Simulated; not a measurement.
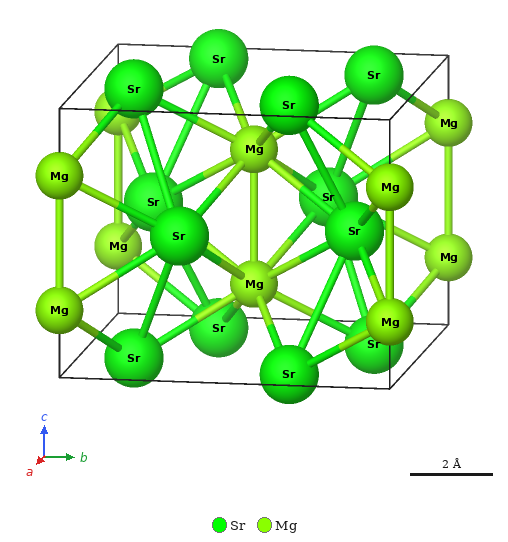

The structure as given in the input (ball-and-stick view of the cell 2 times as large as that of the calculation, set on its symmetry axes, seen slightly off an axis). An atom can appear more than once, as a periodic image.

# Run report: Sr$_{2}$Mg, single-point calculation

- system: Sr$_{2}$Mg (6 atoms in the cell)
- method: DFT r2SCAN, scalar-relativistic, plane waves, PAW, no spin polarisation

The structure derives from a Materials Project entry.

Input
```yaml
crystal:
  lattice:
    - [-4.1172445853, 4.1172445853, 3.3670676298]
    - [4.1172445853, -4.1172445853, 3.3670676298]
    - [4.1172445853, 4.1172445853, -3.3670676298]
  atoms:
    - { symbol: Sr, position: [0.66619421, 0.83380579, 0.5] }
    - { symbol: Sr, position: [0.33380579, 0.16619421, 0.5] }
    - { symbol: Sr, position: [0.16619421, 0.66619421, 0.83238842] }
    - { symbol: Sr, position: [0.83380579, 0.33380579, 0.16761158] }
    - { symbol: Mg, position: [0.25, 0.25, 0.0] }
    - { symbol: Mg, position: [0.75, 0.75, 0.0] }
basis:
  ecutwfc: 500
  fft_grid_basis: typed
kpoints:
  mp_grid: { grid: [6, 6, 6] }
hamiltonian:
  xc: r2scan
  pseudopotentials: { kind: paw }
scf:
  occupations: { method: gaussian, width: 0.05 }
output:
  forces: true
  stress: true
  eigenvalues: true
  bader: true
  write_density: true
  volumetric_format: npy
  elf: true
```

Run on 2 threads of Arm Neoverse N1, 98 GiB of memory available, shared host.

Launch command:
```bash
dft run input.yaml --threads 2 --pin off --max-ram 4096MiB --backend cpu --events-out ev --progress --plain --runs-dir out
```

The program's output
```
Engine: dft, aarch64-unknown-linux-gnu
Pseudopotentials: kind: paw
Pseudopotential: Sr, paw, valence charge 10, recommended cutoff 500 eV (meta_gga), Sr.paw
Pseudopotential: Mg, paw, valence charge 10, recommended cutoff 500 eV (meta_gga), Mg.paw
Functional definition: r2SCAN
  parameter k0 = 0.174
  parameter k1 = 0.065
  parameter a1 = 4.9479
  exchange = r2scan_x(k0 = k0, k1 = k1, a1 = a1)
  correlation = r2scan_c
Crystal: 6 atoms, lattice volume = 228.310 Å³
Basis set: ecut = 500 eV, 5817 PW (Γ), exchange–correlation on 200×200×200 points (64 copies of the dense FFT grid, shifted against one another)
Bands: 36, of which v1, the nominal top of the filled ones, is band 30 counted from 1 (29 counted from 0)
Symmetry: 16 space group operations
Space group: I4/mcm (ITA 140), of the structure as read, at distance tolerance 6.1e-5 Å
k-points: 30 of 216
Non-local potential: Sr, projectors of the file, l = 0: 3, l = 1: 2, l = 2: 2
Non-local potential: Mg, projectors of the file, l = 0: 3, l = 1: 2, l = 2: 1
PAW form: soft (Blöchl's): semilocal exchange-correlation on the pseudo side does not see the compensation charge
PAW frozen core: Sr, regenerated for the run's functional (the file was generated under x = pbe(κ = 0.804, μ = 0.2195149727645171), c = pbe(β = 0.06672455060314922))
PAW frozen core: Mg, regenerated for the run's functional (the file was generated under x = pbe(κ = 0.804, μ = 0.2195149727645171), c = pbe(β = 0.06672455060314922))
PAW one-centre angular grid: Sr, 302 points (default); XC on 160 Gauss nodes
PAW one-centre angular grid: Mg, 302 points (default); XC on 224 Gauss nodes
Initial density: superposition of atomic densities (neutral atoms: chi_scale 0, normalization atom), corrected by the library's trained network
Initial wavefunctions: pseudopotential atomic-orbital guess
Functional: x = r2scan, c = r2scan; τ floored in thin density (d = 2e-4 eV/Å³)
SCF iter   1: F=—  HF=-18072.754554 eV  |F-HF|=—  |Δ(HF+E_count)|=         —  Δρ=4.18e-3  dr2=5.69e-2  dr2_τ=1.50e-2  ethr=1.77e-3  ⟨swp⟩=11.4  Hψ=5762  notcnv=0
preconditioner: auto → Kerker (q_TF=auto, 2.184 Å⁻¹)  [metal: Δε(μ)=0.007 eV  Ē_g=2.570 eV  σ=0.050 eV  W_gap=0.08  n_scr=46 (ndim 8)  ℏωp=8.5 eV  f_vac=0.000  D(μ)=7.64/eV (n_scr^D=62)]
SCF iter   2: F=—  HF=-18072.910029 eV  |F-HF|=—  |Δ(HF+E_count)|=   1.55e-1  Δρ=2.43e-3  dr2=2.42e-2  dr2_τ=5.75e-4  ethr=9.48e-5  ⟨swp⟩=2.6  Hψ=2514  notcnv=0  defer=23
SCF iter   3: F=—  HF=-18072.911289 eV  |F-HF|=—  |Δ(HF+E_count)|=   1.26e-3  Δρ=6.64e-4  dr2=1.73e-3  dr2_τ=1.20e-4  ethr=4.04e-5  ⟨swp⟩=3.4  Hψ=2126  notcnv=0  defer=23
SCF iter   4: F=—  HF=-18072.912201 eV  |F-HF|=—  |Δ(HF+E_count)|=   9.12e-4  Δρ=2.37e-4  dr2=2.41e-4  dr2_τ=6.19e-6  ethr=2.88e-6  ⟨swp⟩=2.0  Hψ=1591  notcnv=0  defer=23
SCF iter   5: F=—  HF=-18072.912262 eV  |F-HF|=—  |Δ(HF+E_count)|=   6.13e-5  Δρ=4.72e-5  dr2=9.78e-6  dr2_τ=7.98e-7  ethr=4.01e-7  ⟨swp⟩=2.0  Hψ=1590  notcnv=0  defer=23
SCF iter   6: F=—  HF=-18072.912157 eV  |F-HF|=—  |Δ(HF+E_count)|=   1.05e-4  Δρ=1.58e-5  dr2=8.91e-7  dr2_τ=2.69e-8  ethr=1.63e-8  ⟨swp⟩=2.0  Hψ=1919  notcnv=0  defer=23
SCF iter   7: F=—  HF=-18072.912157 eV  |F-HF|=—  |Δ(HF+E_count)|=   2.45e-7  Δρ=5.31e-6  dr2=1.08e-7  dr2_τ=2.37e-9  ethr=1.67e-10  ⟨swp⟩=10.8  Hψ=5827  notcnv=0
SCF iter   8: F=-18072.912157 eV  HF=-18072.912157 eV  |F-HF|=1.58e-9  |Δ(HF+E_count)|=   1.73e-8  Δρ=9.20e-7  dr2=5.37e-9  dr2_τ=3.55e-10  ethr=1.67e-10  ⟨swp⟩=5.0  Hψ=3828  notcnv=0
SCF 1 converged in 8 iterations: F = -18072.912157 eV  dr2 = 5.37e-9
  greatest PAW one-centre occupation: 1.000 electrons in one spin orbital (limit 2), on the Mg atom at site 5 (counted from 0), in its partial waves of l = 0
SCF converged after 8 iterations
Free energy (F): -18072.912157 eV
Harris-Foulkes:  -18072.912157 eV  (|F-HF|=1.58e-9)
Internal energy: -18072.900094 eV  (E = F + TS)
E sigma→0 (E₀):  -18072.906126 eV
Entropy (-TS):   -0.012063 eV (-2.011 meV/atom)
Fermi energy:    6.306389 eV
--- Per-component energies (eV) ---
  E_band       = -1238.090759
  E_kinetic    = 1126.239962
  E_local      = -6423.231158  (includes V_loc(G=0)·N_el)
  E_nonlocal   = 1001.308150
  E_hartree    = 2023.679955
  E_xc         = -701.229718
  E_vxc        = -778.947411  (∫ρ·V_xc dr)
  E_paw        = -11455.321753  (= ΣΔE_a)
  E_vpaw       = -253.106306  (= ΣTr[D̂ρ^β])
  E_aug_tail   = -0.000005  (compensation charges beyond the density's cutoff)
  E_vtau       = 42.287323  (kinetic-family band-sum trace: ∫τ·v_τ [+ j·A + Jᵃ·Aᵃ] dr)
  E_ewald      = -3643.708966
  E_core_change = -0.636562  (= ΣΔE_core)
  E_smearing   = -0.012063  (= −TS)
  E_closure    = 0.000000  (closes the sum)
  Σ components = -18072.912157   (vs F -18072.912157, Δ=0.00e0)
--- Forces (eV/Å), atoms counted from 1 ---
  atom   1  Sr     0.02557084    -0.02557084    -0.00000000
  atom   2  Sr    -0.02557084     0.02557084     0.00000000
  atom   3  Sr    -0.02557084    -0.02557084     0.00000000
  atom   4  Sr     0.02557084     0.02557084    -0.00000000
  atom   5  Mg     0.00000000     0.00000000    -0.00000000
  atom   6  Mg    -0.00000000    -0.00000000     0.00000000
  max |Σ_I F_I| component: 3.47e-18 eV/Å
--- Stress (GPa, compression-positive) ---
        4.045494       0.000000       0.000000
        0.000000       4.045494      -0.000000
        0.000000      -0.000000       3.822896
  P = ⅓ Tr σ = 3.9713 GPa (39.713 kbar)
--- Band table (eV; the first three rows and the last of 30) ---
  k-point 0: bands = ["-72.5010", "-72.5005", "-37.6070", "-37.6070", "-37.6061", "-37.6061", "-37.5962", "-37.5864", "-31.1743", "-31.1568", "-31.1395", "-31.1395", "-12.7126", "-12.6713", "-12.6569", "-12.6569", "-12.5876", "-12.5876", "-12.5273", "-12.5191", "-12.4719", "-12.4670", "-12.4670", "-12.4328", "1.1756", "4.5888", "5.1477", "5.8835", "5.8835", "5.9394", "6.3226", "6.6333", "6.6333", "6.6661", "6.7913", "6.7913"]
  k-point 1: bands = ["-72.5010", "-72.5005", "-37.6070", "-37.6070", "-37.6061", "-37.6061", "-37.5962", "-37.5864", "-31.1727", "-31.1569", "-31.1410", "-31.1395", "-12.7031", "-12.6811", "-12.6662", "-12.6571", "-12.5844", "-12.5692", "-12.5145", "-12.5124", "-12.4890", "-12.4870", "-12.4596", "-12.4360", "1.3252", "4.6283", "4.6370", "5.6594", "5.8903", "6.0073", "6.3186", "6.6048", "6.7953", "6.7997", "6.9138", "6.9163"]
  k-point 2: bands = ["-72.5010", "-72.5005", "-37.6070", "-37.6070", "-37.6061", "-37.6061", "-37.5962", "-37.5864", "-31.1688", "-31.1569", "-31.1448", "-31.1395", "-12.6967", "-12.6818", "-12.6702", "-12.6576", "-12.5726", "-12.5405", "-12.5368", "-12.5193", "-12.4929", "-12.4885", "-12.4602", "-12.4461", "1.7256", "3.7818", "4.7118", "5.4074", "5.9328", "6.1606", "6.3174", "6.4431", "6.7164", "6.8023", "7.1499", "7.2430"]
  k-point 29: bands = ["-72.5010", "-72.5005", "-37.6070", "-37.6070", "-37.6061", "-37.6061", "-37.5962", "-37.5864", "-31.1565", "-31.1565", "-31.1486", "-31.1484", "-12.7416", "-12.7137", "-12.6064", "-12.6057", "-12.5832", "-12.5734", "-12.5734", "-12.4921", "-12.4921", "-12.4634", "-12.4634", "-12.4593", "2.7212", "4.1125", "4.1125", "4.4095", "4.9969", "5.0533", "6.6620", "6.6620", "7.2719", "7.3546", "8.0061", "8.1783"]
--- Bader charges: 6 sites ---
  site symbol  charge [e]  shift [e] shared [e]
     0     Sr      0.9038     0.0000     0.8806
     1     Sr      0.9038     0.0000     0.8806
     2     Sr      0.9038     0.0000     0.8806
     3     Sr      0.9039     0.0000     0.8806
     4     Mg     -1.7608     0.0000    -1.7608
     5     Mg     -1.7616     0.0000    -1.7616
  maxima off the nuclei: 2, with 0.0930 electrons
  on the straight line to a nucleus their density falls by 1.8e-3 of itself; PAW files or a low cutoff
  can make one that falls by little (a run on other files and one at a higher cutoff tell): if they did, read the shared
  charge, to which what the maxima have on the atom's side is counted
  estimated error of the sums over rays = 5.2e-4 e
```

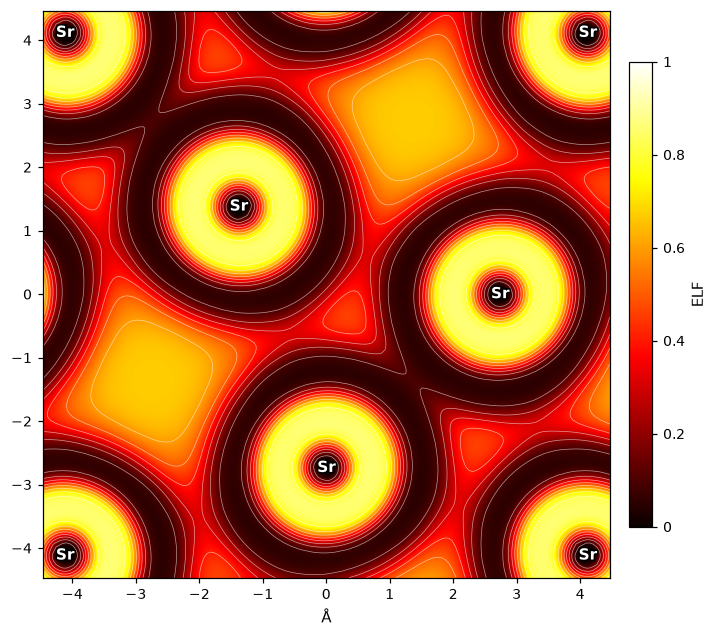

Electron localisation function on the (001) plane of the conventional cell. Atoms in the plane: Sr. Sr–Sr (3.87 Å): the ELF is about 0.10 at the midpoint; no shared electron pair. The strong features right at Sr lie inside the PAW spheres (semicore, d or f shells) and say nothing about bonding. The fields are those of the smooth PAW valence density.

Results in brief

```json
{"quantity": "outcome", "value": "converged"}
{"quantity": "space group (tolerance 0.01 Å)", "value": "I4/mcm (140)"}
{"quantity": "electrons treated", "value": "60"}
{"quantity": "free energy", "value": "−18072.9122 eV"}
{"quantity": "Fermi energy", "value": "6.306 eV"}
{"quantity": "gap on the k-point mesh", "value": "none (metallic)"}
{"quantity": "pressure", "value": "3.97 GPa"}
{"quantity": "largest force (length of the vector)", "value": "0.036 eV/Å"}
{"quantity": "wall time", "value": "82 s (CPU time 2.7 min)"}
{"quantity": "peak memory", "value": "1.1 GiB"}
```
